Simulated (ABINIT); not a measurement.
**Run report: K, phonons q calculation**

The run: phonons q calculation of K (Pm-3m, 1 atom in the cell). Method and program: Kohn-Sham DFT of a periodic cell, LDA, HGH LDA, no spin polarisation (ABINIT 10.8.3).

The structure derives from a Materials Project entry. The geometry was changed: volume scaled by 1.08.

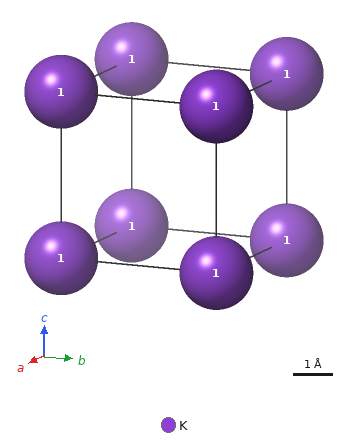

Figure 1. The input geometry (spheres-only view of the cell of the calculation, seen slightly off an axis; atoms are numbered from 1 in the order of the input). An atom can appear more than once, as a periodic image.

### Input
```
# Datasets
ndtset 2

# Pseudopotentials
pp_dirpath "./"
pseudos "K.hgh"

# Structure
acell 8.3572168593 8.3572168593 8.3572168593
rprim
     1.0000000000     0.0000000000     0.0000000000
     0.0000000000     1.0000000000     0.0000000000
     0.0000000000     0.0000000000     1.0000000000
ntypat 1
znucl 19
natom 1
typat 1
chkprim 0
chksymtnons 0
tolsym 1.0e-6
xred
            0.0            0.0            0.0

# Plane-wave basis
ecut 15.0

# k points
ngkpt 8 8 8
nshiftk 1
shiftk 0.0 0.0 0.0

# Exchange and correlation
ixc 7

# Bands and occupations
nband 9
occopt 7
tsmear 0.136 eV

# SCF cycle
nstep 80

# Output
prteig 0
prtebands 0
prtwf 0
prtden 0
prtpot 0

# Dataset 1: ground state
kptopt1 1
tolvrs1 1.0e-15
prtwf1 1
tolwfr1 1.0e-14
nbdbuf1 4
nline1 6

# Dataset 2: atomic displacements at q = 0.5 0.5 0.5
rfphon2 1
rfatpol2 1 1
rfdir2 1 1 1
getwfk2 1
kptopt2 3
nqpt2 1
qpt2 1/2 1/2 1/2
tolvrs2 1.0e-5
```

Run on 1 thread of Intel Xeon (Granite Rapids), 32 GiB of memory available, shared host.

Launched with:
```bash
abinit run.abi > log 2>&1
```

### The program's output
```
.Version 10.8.3 of ABINIT
 DATASET    1 : space group Pm -3 m (#221); Bravais cP (primitive cubic)
================================================================================
 Values of the parameters that define the memory need for DATASET  1.
     intxc =       0    ionmov =       0      iscf =       7    lmnmax =       6
     lnmax =       6     mgfft =      30  mpssoang =       3    mqgrid =    3001
     natom =       1  nloc_mem =       1    nspden =       1   nspinor =       1
    nsppol =       1      nsym =      48    n1xccc =       0    ntypat =       1
    occopt =       7   xclevel =       1
       mpw =        1641          nfft =       27000          nkpt =          35
================================================================================
================================================================================

 DATASET    2 : space group Pm -3 m (#221); Bravais cP (primitive cubic)
================================================================================
 Values of the parameters that define the memory need for DATASET  2 (RF).
     intxc =       0      iscf =       7    lmnmax =       6     lnmax =       6
     mgfft =      30  mpssoang =       3    mqgrid =    3001     natom =       1
  nloc_mem =       1    nspden =       1   nspinor =       1    nsppol =       1
      nsym =      48    n1xccc =       0    ntypat =       1    occopt =       7
   xclevel =       1
      nfft =       27000          nkpt =         512
================================================================================
================================================================================

--------------------------------------------------------------------------------
------------- Echo of variables that govern the present computation ------------
--------------------------------------------------------------------------------
 -outvars: echo values of preprocessed input variables --------
            acell      8.3572168593E+00  8.3572168593E+00  8.3572168593E+00 Bohr
              amu      3.90983000E+01
          chkprim           0
      chksymtnons           0
             ecut      1.50000000E+01 Hartree
           getwfk1          0
           getwfk2          1
                       outvar_i_n : Printing only first  50 k-points.
              ixc           7
           jdtset        1    2
                       outvar_i_n : Printing only first  50 k-points.
           kptopt1          1
           kptopt2          3
         kptrlatt        8    0    0      0    8    0      0    0    8
          kptrlen      6.68577349E+01
            natom           1
            nband1          9
            nband2          9
           nbdbuf1          4
           nbdbuf2          2
           ndtset           2
            ngfft          30      30      30
             nkpt1         35
             nkpt2        512
            nline1          6
            nline2          4
             nqpt1          0
             nqpt2          1
            nstep          80
             nsym          48
           ntypat           1
                       prtocc : prtvol=0, do not print more k-points.
           occopt           7
        optdriver1          0
        optdriver2          1
           prtden           0
        prtebands           0
           prteig           0
            prtwf1          1
            prtwf2          0
              qpt1     0.00000000E+00  0.00000000E+00  0.00000000E+00
              qpt2     5.00000000E-01  5.00000000E-01  5.00000000E-01
           rfphon1          0
           rfphon2          1
          spgroup         221
           tolsym      1.00000000E-06
           tolvrs1     1.00000000E-15
           tolvrs2     1.00000000E-05
           tolwfr1     1.00000000E-14
           tolwfr2     0.00000000E+00
           tsmear      4.99790782E-03 Hartree
            typat      1
                       outvars : Printing only first  50 k-points.
            znucl       19.00000

================================================================================

 chkinp: Checking input parameters for consistency, jdtset=   1.

 chkinp: Checking input parameters for consistency, jdtset=   2.

================================================================================
== DATASET  1 ==================================================================

--- !DatasetInfo
iteration_state: {dtset: 1, }
dimensions: {natom: 1, nkpt: 35, mband: 9, nsppol: 1, nspinor: 1, nspden: 1, mpw: 1641, }
cutoff_energies: {ecut:  15.0, pawecutdg:  -1.0, }
electrons: {nelect:   1.00000000E+00, charge:   0.00000000E+00, occopt:   7.00000000E+00, tsmear:   4.99790782E-03, }
meta: {optdriver: 0, ionmov: 0, optcell: 0, iscf: 7, paral_kgb: 0, }
...

 Exchange-correlation functional for the present dataset will be:
  LDA: Perdew-Wang 92 LSD fit to Ceperley-Alder data - ixc=7
  J.P.Perdew and Y.Wang, PRB 45, 13244 (1992)

 Real(R)+Recip(G) space primitive vectors, cartesian coordinates (Bohr,Bohr^-1):
 R(1)=  8.3572169  0.0000000  0.0000000  G(1)=  0.1196571  0.0000000  0.0000000
 R(2)=  0.0000000  8.3572169  0.0000000  G(2)=  0.0000000  0.1196571  0.0000000
 R(3)=  0.0000000  0.0000000  8.3572169  G(3)=  0.0000000  0.0000000  0.1196571
 Unit cell volume ucvol=  5.8369371E+02 bohr^3
 Angles (23,13,12)=  9.00000000E+01  9.00000000E+01  9.00000000E+01 degrees

 getcut: wavevector=  0.0000  0.0000  0.0000  ngfft=  30  30  30
         ecut(hartree)=     15.000   => boxcut(ratio)=   2.05896

--- Pseudopotential description ------------------------------------------------
- pspini: atom type   1  psp file is ./K.hgh
  19.00000   1.00000     10605                znucl, zion, pspdat
    3    1    2    0      2001   0.00000      pspcod,pspxc,lmax,lloc,mmax,r2well

 pspatm : COMMENT -
  the projectors are not normalized,
  so that the KB energies are not consistent with
  definition in PRB44, 8503 (1991).
  However, this does not influence the results obtained hereafter.

   5.67057474E+00                                ecore*ucvol(ha*bohr**3)
--------------------------------------------------------------------------------

================================================================================

--- !BeginCycle
iteration_state: {dtset: 1, }
solver: {iscf: 7, nstep: 80, nline: 6, wfoptalg: 0, }
tolerances: {tolwfr: 1.00E-14, tolvrs: 1.00E-15, }
...

     iter   Etot(hartree)      deltaE(h)  residm     vres2
 ETOT  1 -0.19212539771645    -1.921E-01 2.252E-03 2.886E+00
 ETOT  2 -0.19284506806574    -7.197E-04 3.157E-08 5.835E-01
 ETOT  3 -0.19285369520121    -8.627E-06 7.901E-06 4.028E-02
 ETOT  4 -0.19285615924470    -2.464E-06 6.117E-07 4.402E-03
 ETOT  5 -0.19285665360029    -4.944E-07 1.028E-07 3.249E-04
 ETOT  6 -0.19285669550376    -4.190E-08 6.402E-09 2.223E-05
 ETOT  7 -0.19285669792049    -2.417E-09 6.043E-10 5.931E-07
 ETOT  8 -0.19285669796094    -4.046E-11 7.720E-12 1.520E-08
 ETOT  9 -0.19285669796188    -9.382E-13 2.222E-13 4.785E-11
 ETOT 10 -0.19285669796188    -1.804E-15 7.762E-15 2.438E-13
 ETOT 11 -0.19285669796188     4.191E-15 7.740E-15 7.017E-15
 ETOT 12 -0.19285669796188    -1.166E-15 7.765E-15 1.003E-16

 At SCF step   12  max residual=  7.76E-15 < tolwfr=  1.00E-14 AND vres2   =  1.00E-16 < tolvrs=  1.00E-15 =>converged.

 Cartesian components of stress tensor (hartree/bohr^3)
  sigma(1 1)=  1.93589658E-05  sigma(3 2)=  0.00000000E+00
  sigma(2 2)=  1.93589658E-05  sigma(3 1)=  0.00000000E+00
  sigma(3 3)=  1.93589658E-05  sigma(2 1)=  0.00000000E+00

--- !ResultsGS
iteration_state: {dtset: 1, }
comment   : Summary of ground state results
lattice_vectors:
- [  8.3572169,   0.0000000,   0.0000000, ]
- [  0.0000000,   8.3572169,   0.0000000, ]
- [  0.0000000,   0.0000000,   8.3572169, ]
lattice_lengths: [   8.35722,    8.35722,    8.35722, ]
lattice_angles: [ 90.000,  90.000,  90.000, ] # degrees, (23, 13, 12)
lattice_volume:   5.8369371E+02
convergence: {deltae: -1.166E-15, res2:  1.003E-16, residm:  7.765E-15, diffor: null, }
etotal    :  -1.92856698E-01
entropy   :   0.00000000E+00
fermie    :  -3.99592327E-02
cartesian_stress_tensor: # hartree/bohr^3
- [  1.93589658E-05,   0.00000000E+00,   0.00000000E+00, ]
- [  0.00000000E+00,   1.93589658E-05,   0.00000000E+00, ]
- [  0.00000000E+00,   0.00000000E+00,   1.93589658E-05, ]
pressure_GPa:  -5.6956E-01
xred      :
- [  0.0000E+00,   0.0000E+00,   0.0000E+00,  K]
cartesian_forces: # hartree/bohr
- [ -0.00000000E+00,  -0.00000000E+00,  -0.00000000E+00, ]
force_length_stats: {min:   0.00000000E+00, max:   0.00000000E+00, mean:   0.00000000E+00, }
...

 Integrated electronic density in atomic spheres:
 ------------------------------------------------
 Atom  Sphere_radius  Integrated_density
    1        2.00000          0.01843324
================================================================================

 ----iterations are completed or convergence reached----

 Mean square residual over all n,k,spin=   24.186E-16; max=  77.648E-16
 reduced coordinates (array xred) for    1 atoms
       0.000000000000      0.000000000000      0.000000000000
 rms dE/dt=  0.0000E+00; max dE/dt=  0.0000E+00; dE/dt below (all hartree)
    1       0.000000000000      0.000000000000      0.000000000000

 cartesian coordinates (angstrom) at end:
    1      0.00000000000000     0.00000000000000     0.00000000000000

 cartesian forces (hartree/bohr) at end:
    1     -0.00000000000000    -0.00000000000000    -0.00000000000000
 frms,max,avg= 0.0000000E+00 0.0000000E+00   0.000E+00  0.000E+00  0.000E+00 h/b

 cartesian forces (eV/Angstrom) at end:
    1     -0.00000000000000    -0.00000000000000    -0.00000000000000
 frms,max,avg= 0.0000000E+00 0.0000000E+00   0.000E+00  0.000E+00  0.000E+00 e/A
 length scales=  8.357216859300  8.357216859300  8.357216859300 bohr
              =  4.422448705516  4.422448705516  4.422448705516 angstroms
 Fermi (or HOMO) energy (hartree) =  -0.03996   Average Vxc (hartree)=  -0.14935
 Eigenvalues (hartree) for nkpt=  35  k points:
 kpt#   1, nband=  9, wtk=  0.00195, kpt=  0.0000  0.0000  0.0000 (reduced coord)
  -0.11124    0.06229    0.06229    0.17867    0.17867    0.17867    0.18228    0.18228
   0.18228
      occupation numbers for kpt#   1
   2.00000    0.00000    0.00000    0.00000    0.00000    0.00000    0.00000    0.00000
   0.00000
 prteigrs : prtvol=0 or 1, do not print more k-points.

--- !EnergyTerms
iteration_state     : {dtset: 1, }
comment             : Components of total free energy in Hartree
kinetic             :  6.12755766521884E-02
hartree             :  4.09225417683885E-04
xc                  : -1.17256587839413E-01
Ewald energy        : -1.69751337511556E-01
psp_core            :  9.71498342117407E-03
local_psp           :  1.21487680707669E-02
non_local_psp       :  1.07765619035704E-02
internal            : -1.92682809885586E-01
'-kT*entropy'       : -1.73888076293968E-04
total_energy        : -1.92856697961880E-01
total_energy_eV     : -5.24789809836520E+00
band_energy         : -6.72642477492152E-02
...

 Cartesian components of stress tensor (hartree/bohr^3)
  sigma(1 1)=  1.93589658E-05  sigma(3 2)=  0.00000000E+00
  sigma(2 2)=  1.93589658E-05  sigma(3 1)=  0.00000000E+00
  sigma(3 3)=  1.93589658E-05  sigma(2 1)=  0.00000000E+00

-Cartesian components of stress tensor (GPa)         [Pressure= -5.6956E-01 GPa]
- sigma(1 1)=  5.69560437E-01  sigma(3 2)=  0.00000000E+00
- sigma(2 2)=  5.69560437E-01  sigma(3 1)=  0.00000000E+00
- sigma(3 3)=  5.69560437E-01  sigma(2 1)=  0.00000000E+00

================================================================================
== DATASET  2 ==================================================================

--- !DatasetInfo
iteration_state: {dtset: 2, }
dimensions: {natom: 1, nkpt: 512, mband: 9, nsppol: 1, nspinor: 1, nspden: 1, mpw: 1647, }
cutoff_energies: {ecut:  15.0, pawecutdg:  -1.0, }
electrons: {nelect:   1.00000000E+00, charge:   0.00000000E+00, occopt:   7.00000000E+00, tsmear:   4.99790782E-03, }
meta: {optdriver: 1, rfphon: 1, }
...

 mkfilename : getwfk/=0, take file _WFK from output of DATASET   1.

 Exchange-correlation functional for the present dataset will be:
  LDA: Perdew-Wang 92 LSD fit to Ceperley-Alder data - ixc=7
  J.P.Perdew and Y.Wang, PRB 45, 13244 (1992)

 Real(R)+Recip(G) space primitive vectors, cartesian coordinates (Bohr,Bohr^-1):
 R(1)=  8.3572169  0.0000000  0.0000000  G(1)=  0.1196571  0.0000000  0.0000000
 R(2)=  0.0000000  8.3572169  0.0000000  G(2)=  0.0000000  0.1196571  0.0000000
 R(3)=  0.0000000  0.0000000  8.3572169  G(3)=  0.0000000  0.0000000  0.1196571
 Unit cell volume ucvol=  5.8369371E+02 bohr^3
 Angles (23,13,12)=  9.00000000E+01  9.00000000E+01  9.00000000E+01 degrees
 setup1 : take into account q-point for computing boxcut.

 getcut: wavevector=  0.5000  0.5000  0.5000  ngfft=  30  30  30
         ecut(hartree)=     15.000   => boxcut(ratio)=   1.99270

--- Pseudopotential description ------------------------------------------------
- pspini: atom type   1  psp file is ./K.hgh
  19.00000   1.00000     10605                znucl, zion, pspdat
    3    1    2    0      2001   0.00000      pspcod,pspxc,lmax,lloc,mmax,r2well

 pspatm : COMMENT -
  the projectors are not normalized,
  so that the KB energies are not consistent with
  definition in PRB44, 8503 (1991).
  However, this does not influence the results obtained hereafter.

--------------------------------------------------------------------------------

 ==>  initialize data related to q vector <==

 The list of irreducible perturbations for this q vector is:
    1)    idir= 1    ipert=   1

================================================================================

 The perturbation idir=   2  ipert=   1 is
 symmetric of a previously calculated perturbation.
 So, its SCF calculation is not needed.

 The perturbation idir=   3  ipert=   1 is
 symmetric of a previously calculated perturbation.
 So, its SCF calculation is not needed.

--------------------------------------------------------------------------------
 Perturbation wavevector (in red.coord.)   0.500000  0.500000  0.500000
 Perturbation : displacement of atom   1   along direction   1
 Found     2 symmetries that leave the perturbation invariant.
 symkpt : the number of k-points, thanks to the symmetries,
 is reduced to   288 .

--------------------------------------------------------------------------------

--------------------------------------------------------------------------------

 dfpt_looppert : total number of electrons, from k and k+q
  fully or partially occupied states are    1.000000E+00 and    1.000000E+00.
 Initialisation of the first-order wave-functions :
  ireadwf=   0

--- !BeginCycle
iteration_state: {dtset: 2, }
solver: {iscf: 7, nstep: 80, nline: 4, wfoptalg: 0, }
tolerances: {tolvrs: 1.00E-05, }
...

     iter   2DEtotal(Ha)        deltaE(Ha) residm    vres2
-ETOT  1  0.40683523238935     -2.264E+00 1.251E+00 1.158E+02
 ETOT  2  0.40307857785139     -3.757E-03 1.343E-02 1.746E+01
 ETOT  3  0.40149185903762     -1.587E-03 2.312E-04 1.507E+00
 ETOT  4  0.40100115453812     -4.907E-04 3.054E-05 2.625E-01
 ETOT  5  0.40087449770205     -1.267E-04 2.559E-06 2.483E-02
 ETOT  6  0.40086149072089     -1.301E-05 2.447E-07 8.186E-05
 ETOT  7  0.40086146137674     -2.934E-08 6.104E-09 2.208E-07

 At SCF step    7       vres2   =  2.21E-07 < tolvrs=  1.00E-05 =>converged.
================================================================================

 ----iterations are completed or convergence reached----

 Mean square residual over all n,k,spin=   11.006E-11; max=  61.040E-10

 2DEtotal=    0.4008614614E+00 Ha. Also 2DEtotal=    0.109079960567E+02 eV
    (2DErelax=   -2.2695952717E+00 Ha. 2DEnonrelax=    2.6704567331E+00 Ha)
    (  non-var. 2DEtotal :    4.0086059889E-01 Ha)

================================================================================

 ---- first-order wavefunction calculations are completed ----

 ==> Compute Derivative Database <==

  Dynamical matrix, in cartesian coordinates,
   if specified in the inputs, asr has been imposed
     j1       j2             matrix element
  dir pert dir pert     real part    imaginary part

   1    1   1    1         0.0057394467         0.0000000000

   2    1   2    1         0.0057394467         0.0000000000

   3    1   3    1         0.0057394467         0.0000000000

  Phonon wavevector (reduced coordinates) :  0.50000  0.50000  0.50000
 Phonon energies in Hartree :
   2.837762E-04  2.837762E-04  2.837762E-04
 Phonon frequencies in cm-1    :
   6.228169E+01  6.228169E+01  6.228169E+01

== END DATASET(S) ==============================================================
================================================================================

 -outvars: echo values of variables after computation  --------
            acell      8.3572168593E+00  8.3572168593E+00  8.3572168593E+00 Bohr
           etotal1    -1.9285669796E-01
           etotal2     4.0086146138E-01
            fcart1    -0.0000000000E+00 -0.0000000000E+00 -0.0000000000E+00
            fcart2     0.0000000000E+00  0.0000000000E+00  0.0000000000E+00
           strten1     1.9358965785E-05  1.9358965785E-05  1.9358965785E-05
                       0.0000000000E+00  0.0000000000E+00  0.0000000000E+00
           strten2     0.0000000000E+00  0.0000000000E+00  0.0000000000E+00
                       0.0000000000E+00  0.0000000000E+00  0.0000000000E+00
 Calculation completed.
```

### Key numbers

```json
{"quantity": "outcome", "value": "converged"}
{"quantity": "space group (tolerance 0.01 Å)", "value": "Pm-3m (221)"}
{"quantity": "electrons treated", "value": "1"}
{"quantity": "free energy", "value": "−5.2479 eV"}
{"quantity": "gap on the k-point mesh", "value": "none (metallic)"}
{"quantity": "pressure", "value": "−0.57 GPa"}
{"quantity": "largest force (length of the vector)", "value": "under 0.001 eV/Å"}
{"quantity": "wall time", "value": "39 s"}
{"quantity": "peak memory", "value": "0.27 GiB"}
```

The settings depart from the standard set-up of this series, which can bear on the numbers. Further notes kept with the run: chneut/=0 not allowed with q/=0 => chneut reset to 0 locally; asr/=0 not allowed with q/=0 => asr reset to 0 locally.
